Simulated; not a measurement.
**GeH2 (singlet): correlated methods under varied settings at distance Ge1–H3 = 2.572 Å**

What do other methods and options give for GeH2 (singlet) at this geometry, and how long do they take?

Method: the settings change from run to run; program: unnamed code, Gaussian basis.

17 further runs of the same task are left out: 1 for a mislabelled method, 13 that didn't finish, 3 set aside as unsound or not needed.

### 1 The geometry

The geometry derives from a PBE0/def2-TZVP stationary point (not a proven minimum). One bond is set to the value named and the two fragments are kept rigid. No spin-orbit coupling is included. The filled d shell of Ge may be among the frozen orbitals whatever the setting's name suggests; the logs give the count.

3 atoms, charge 0, spin multiplicity 1.

Atoms are counted from 1 here; the program's logs count them from 0.

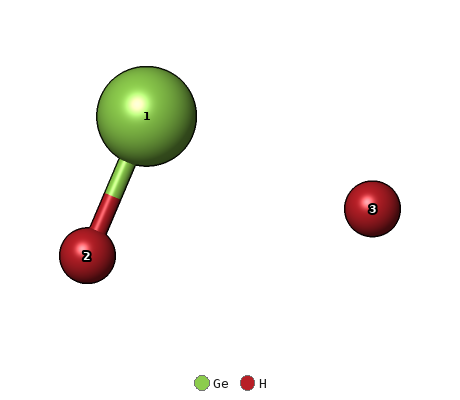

The structure; germanium green, hydrogen red; atoms are numbered from 1 in the order of the file.

### 2 CCSDT(Q)/B on RHF/cc-pVDZ

Contents of in.yaml:

```yaml
crystal:
  periodic: [false, false, false]
  atoms:
    - {symbol: Ge, position_ang: [0.000000, -0.039549, -0.009388]}
    - {symbol: H, position_ang: [0.000000, 1.081301, -1.142876]}
    - {symbol: H, position_ang: [0.000000, 1.768896, 1.819467]}
basis:
  gaussian: {orbitals: cc-pVDZ, point_charges: [{charge: 0.50, position_ang: [4.994, -0.735, -0.561]}]}
magnetization: {spin_polarized: false}
hamiltonian: {pseudopotentials: {relativity: scalar}}
correlation: {method: ccsdt_q_b, electrons: outside_noble_gas}
```

Started as:

```
> dft run in.yaml --threads 1 --pin off --events-out ev --progress --plain --max-ram 2393MiB
```

What it wrote, shortened:

```text
Functional definition: HF
  name "HF"
  cite "Fock, Z. Phys. 61, 126 (1930) doi:10.1007/BF01340294"
  parent pbe
[...]
697 factors; integrals over basis functions are off by at most 1.1e-7 eV
[...]
mean field -56966.14208486 eV, -2093.4671085806 hartree, gradient 2.7e-6 eV, S^2 0.000000; 0 other end points of the search recorded, 0 dependent functions left out; unrestricted orbitals would lower it
[...]
14 core orbitals not correlated: weight in the atoms' cores, before any rotation towards them, 1.000 or more for the frozen orbitals, at most 0.000 for the correlated occupied ones
reference -56966.14208486 eV, -2093.4671085806 hartree; 3, 3 occupied and 20, 20 virtual orbitals, 697 factors
second order -2.45159275 eV of doubles, -0.00000000 eV of singles
cycle   1  -3.02556273 eV  change   -5.7e-1 eV  update   1.0e-1
[...]
cycle  20  -3.61506477 eV  change   -1.4e-7 eV  update   1.3e-7
perturbative correction -0.00356716 eV, -0.0001310908 hartree
Total energy: -56969.76071679 eV, -2093.6000908513 hartree
Relativity: scalar
```

Wall time 1.4 s (1 thread of Intel Xeon Platinum 8488C, shared host).

From the report: correlation -3.6186 eV; T1 0.038; largest double amplitude 0.31.

### 3 BCCD on UHF/STO-3G

Contents of in.yaml:

```yaml
crystal:
  periodic: [false, false, false]
  atoms:
    - {symbol: Ge, position_ang: [0.000000, -0.039549, -0.009388]}
    - {symbol: H, position_ang: [0.000000, 1.081301, -1.142876]}
    - {symbol: H, position_ang: [0.000000, 1.768896, 1.819467]}
basis:
  gaussian: {orbitals: STO-3G}
magnetization: {spin_polarized: true, initial_magnetization: 0}
correlation: {method: bccd, electrons: valence}
```

Launched as before.

What it wrote, shortened:

```text
Functional definition: HF
  name "HF"
  cite "Fock, Z. Phys. 61, 126 (1930) doi:10.1007/BF01340294"
  parent pbe
[...]
197 factors; integrals over basis functions are off by at most 2.4e-5 eV
[...]
mean field -55856.84435382 eV, -2052.7011688741 hartree, gradient 2.4e-6 eV, S^2 0.825693; 17 other end points of the search recorded, 0 dependent functions left out
determinant -55856.84435382 eV, -2052.7011688741 hartree, with singles and doubles -55858.23569783 eV, -2052.7522998232 hartree
determinant -55856.51006113 eV, -2052.6888838444 hartree, with singles and doubles -55857.42504166 eV, -2052.7225087584 hartree
determinant -55853.86831948 eV, -2052.5918016292 hartree, with singles and doubles -55855.69810741 eV, -2052.6590450953 hartree
determinant -55853.85314776 eV, -2052.5912440789 hartree, with singles and doubles -55855.10039767 eV, -2052.6370796675 hartree
9 core orbitals not correlated: weight in the atoms' cores, before any rotation towards them, 1.000 or more for the frozen orbitals, at most 0.000 for the correlated occupied ones
reference -55856.84435382 eV, -2052.7011688741 hartree; 8, 8 occupied and 3, 3 virtual orbitals, 197 factors
second order -0.60203574 eV of doubles, -0.00000000 eV of singles
cycle   1  -1.84647169 eV  change   -4.6e-1 eV  update   9.8e-2
[...]
cycle  14  -1.54653672 eV  change   -1.3e-5 eV  update   1.2e-5
Total energy: -55858.39089054 eV, -2052.7580030502 hartree
```

Run time: 1.5 s. Hardware: 1 thread of Intel Xeon Platinum 8488C, shared host.

From the report: ⟨S²⟩ of the determinant 0.826 (pure singlet: 0.00); correlation -1.5465 eV; largest double amplitude 0.42. The determinant is far from a pure spin state, so its energy mixes those of several spin states (harmless only where they are near-degenerate, as at dissociation).

### 4 CCSD on RHF/cc-pVDZ

Changes to in.yaml since step 3:

```diff
@@ -7,4 +7,5 @@
 basis:
-  gaussian: {orbitals: STO-3G}
-magnetization: {spin_polarized: true, initial_magnetization: 0}
-correlation: {method: bccd, electrons: valence}
+  gaussian: {orbitals: cc-pVDZ}
+magnetization: {spin_polarized: false}
+correlation: {method: ccsd, electrons: valence}
+output: {forces: true}
```

Same command.

What it wrote, shortened:

```text
Functional definition: HF
  name "HF"
  cite "Fock, Z. Phys. 61, 126 (1930) doi:10.1007/BF01340294"
  parent pbe
[...]
416 factors; integrals over basis functions are off by at most 8.9e-4 eV
[...]
mean field -56500.49204552 eV, -2076.3547852638 hartree, gradient 1.4e-6 eV, S^2 0.000000; 0 other end points of the search recorded, 0 dependent functions left out; unrestricted orbitals would lower it
9 core orbitals not correlated: weight in the atoms' cores, before any rotation towards them, 1.000 or more for the frozen orbitals, at most 0.000 for the correlated occupied ones
reference -56500.49204552 eV, -2076.3547852638 hartree; 8, 8 occupied and 20, 20 virtual orbitals, 416 factors
second order -2.85941650 eV of doubles, -0.00000000 eV of singles
cycle   1  -3.41120738 eV  change   -5.5e-1 eV  update   9.7e-2
[...]
cycle  12  -3.87050212 eV  change   -3.0e-7 eV  update   1.1e-6
[...]
Total energy: -56504.36254763 eV, -2076.4970235930 hartree
Atom 0 at     0.000000    -0.039549    -0.009388 Å, force    -0.000000     1.308821     1.393665 eV/Å
Atom 1 at     0.000000     1.081301    -1.142876 Å, force    -0.000000     0.045444     0.011486 eV/Å
Atom 2 at     0.000000     1.768896     1.819467 Å, force     0.000000    -1.354266    -1.405150 eV/Å
Dipole moment:     0.000000    -0.261994    -0.270549 e Å
```

Run time: 0.81 s. Hardware: 1 thread of Intel Xeon Platinum 8488C, shared host.

From the report: correlation -3.8705 eV; T1 0.024; largest double amplitude 0.28.

### 5 HF/cc-pVTZ-DK

Changes to in.yaml since step 4:

```diff
@@ -7,5 +7,5 @@
 basis:
-  gaussian: {orbitals: cc-pVDZ}
+  gaussian: {orbitals: cc-pVTZ-DK}
 magnetization: {spin_polarized: false}
-correlation: {method: ccsd, electrons: valence}
-output: {forces: true}
+hamiltonian: {xc: hf}
+output: {orbitals: {seedname: orbitals}}
```

The command is unchanged.

What it wrote:

```text
Functional definition: HF
  name "HF"
  cite "Fock, Z. Phys. 61, 126 (1930) doi:10.1007/BF01340294"
  parent pbe
  exchange = exact_x
  correlation = 0
595 factors; their error is unknown
mean field evaluation 1: about -57091.1514 eV, gradient 1.1e1 eV
mean field evaluation 2: about -57091.8486 eV, gradient 4.7e0 eV
mean field evaluation 4: about -57091.9198 eV, gradient 3.9e-1 eV
mean field evaluation 8: about -57093.0317 eV, gradient 1.5e0 eV
mean field evaluation 16: about -57093.0334 eV, gradient 2.4e-5 eV
mean field -57093.03341519 eV, -2098.1302789603 hartree, gradient 2.4e-5 eV, S^2 0.000000; 0 other end points of the search recorded, 0 dependent functions left out
reference -57093.03341519 eV, -2098.1302789603 hartree; 17, 17 occupied and 54, 54 virtual orbitals, 595 factors
Total energy: -57093.03341519 eV, -2098.1302789603 hartree
Relativity: scalar
```

Wall time 0.48 s (1 thread of Intel Xeon Platinum 8488C, shared host).

### 6 BCCD(T) on RHF/def2-SVP

Changes to in.yaml since step 5:

```diff
@@ -7,5 +7,6 @@
 basis:
-  gaussian: {orbitals: cc-pVTZ-DK}
+  gaussian: {orbitals: def2-SVP}
 magnetization: {spin_polarized: false}
-hamiltonian: {xc: hf}
-output: {orbitals: {seedname: orbitals}}
+hamiltonian: {pseudopotentials: {relativity: none}}
+correlation: {method: bccd_t, electrons: outside_noble_gas}
+output: {forces: true}
```

Launched as before.

What it wrote, shortened:

```text
Functional definition: HF
  name "HF"
  cite "Fock, Z. Phys. 61, 126 (1930) doi:10.1007/BF01340294"
  parent pbe
[...]
418 factors; integrals over basis functions are off by at most 1.2e-3 eV
[...]
mean field -56494.15963975 eV, -2076.1220736442 hartree, gradient 2.7e-6 eV, S^2 0.000000; 0 other end points of the search recorded, 0 dependent functions left out; unrestricted orbitals would lower it
14 core orbitals not correlated: weight in the atoms' cores, before any rotation towards them, 1.000 or more for the frozen orbitals, at most 0.000 for the correlated occupied ones
reference -56494.15963975 eV, -2076.1220736442 hartree; 3, 3 occupied and 25, 25 virtual orbitals, 418 factors
second order -2.42816917 eV of doubles, -0.00000000 eV of singles
cycle   1  -3.01179798 eV  change   -5.8e-1 eV  update   9.6e-2
[...]
cycle  12  -3.42888652 eV  change   -4.8e-7 eV  update   1.6e-6
perturbative correction -0.11964791 eV, -0.0043969795 hartree
[...]
Total energy: -56497.70817418 eV, -2076.2524798790 hartree
Atom 0 at     0.000000    -0.039549    -0.009388 Å, force     0.000000     1.193299     1.315637 eV/Å
Atom 1 at     0.000000     1.081301    -1.142876 Å, force    -0.000000     0.065310    -0.004973 eV/Å
Atom 2 at     0.000000     1.768896     1.819467 Å, force     0.000000    -1.258610    -1.310664 eV/Å
Dipole moment:    -0.000000    -0.234684    -0.259869 e Å
```

Wall time 0.84 s (1 thread of Intel Xeon Platinum 8488C, shared host).

From the report: correlation -3.5485 eV; largest double amplitude 0.28.

### 7 CCSD on RHF/aug-cc-pVDZ

Contents of in.yaml:

```yaml
crystal:
  periodic: [false, false, false]
  atoms:
    - {symbol: Ge, position_ang: [0.000000, -0.039549, -0.009388]}
    - {symbol: H, position_ang: [0.000000, 1.081301, -1.142876]}
    - {symbol: H, position_ang: [0.000000, 1.768896, 1.819467]}
basis:
  gaussian: {orbitals: aug-cc-pVDZ}
magnetization: {spin_polarized: false}
correlation: {method: ccsd, electrons: outside_noble_gas}
accuracy: high
output: {forces: true}
```

The command is unchanged.

What it wrote, shortened:

```text
Functional definition: HF
  name "HF"
  cite "Fock, Z. Phys. 61, 126 (1930) doi:10.1007/BF01340294"
  parent pbe
[...]
1014 factors; integrals over basis functions are off by at most 4.8e-9 eV
[...]
mean field -56500.57870318 eV, -2076.3579698742 hartree, gradient 2.9e-8 eV, S^2 0.000000; 0 other end points of the search recorded, 0 dependent functions left out; unrestricted orbitals would lower it
14 core orbitals not correlated: weight in the atoms' cores, before any rotation towards them, 1.000 or more for the frozen orbitals, at most 0.000 for the correlated occupied ones
reference -56500.57870318 eV, -2076.3579698742 hartree; 3, 3 occupied and 37, 37 virtual orbitals, 1014 factors
second order -2.57377249 eV of doubles, -0.00000000 eV of singles
cycle   1  -3.16281875 eV  change   -5.9e-1 eV  update   9.3e-2
[...]
cycle  24  -3.57412227 eV  change  -1.8e-10 eV  update  4.8e-10
[...]
Total energy: -56504.15282545 eV, -2076.4893164451 hartree
Atom 0 at     0.000000    -0.039549    -0.009388 Å, force    -0.000000     1.199024     1.467451 eV/Å
Atom 1 at     0.000000     1.081301    -1.142876 Å, force     0.000000     0.140211    -0.066332 eV/Å
Atom 2 at     0.000000     1.768896     1.819467 Å, force     0.000000    -1.339235    -1.401119 eV/Å
Dipole moment:     0.000000    -0.331773    -0.322954 e Å
```

Run time: 3.8 s. Hardware: 1 thread of Intel Xeon Platinum 8488C, shared host.

From the report: correlation -3.5741 eV; T1 0.037; largest double amplitude 0.15.

### 8 The runs in one table

```csv
level,correlated,functions,energy (eV),time
"CCSDT(Q)/B on RHF/cc-pVDZ (beside a point charge, relativity set)",outside noble gas,37,-56969.7607,1.4 s
BCCD on UHF/STO-3G,valence,20,-55858.3909,1.5 s
CCSD on RHF/cc-pVDZ,valence,37,-56504.3625,0.81 s
HF/cc-pVTZ-DK,,71,-57093.0334,0.48 s
BCCD(T) on RHF/def2-SVP,outside noble gas,42,-56497.7082,0.84 s
CCSD on RHF/aug-cc-pVDZ,outside noble gas,54,-56504.1528,3.8 s
```

### 9 Outcome

| quantity | value |
| --- | --- |
| runs | 6 |
| quickest | HF/cc-pVTZ-DK, 0.48 s |
| slowest | CCSD on RHF/aug-cc-pVDZ, 3.8 s |

What this shows: Total energies in different bases, with other cores or another treatment of relativity can't be set against each other. CCSD on RHF/aug-cc-pVDZ took 8 times as long as HF/cc-pVTZ-DK; the jobs differ in more than the method.
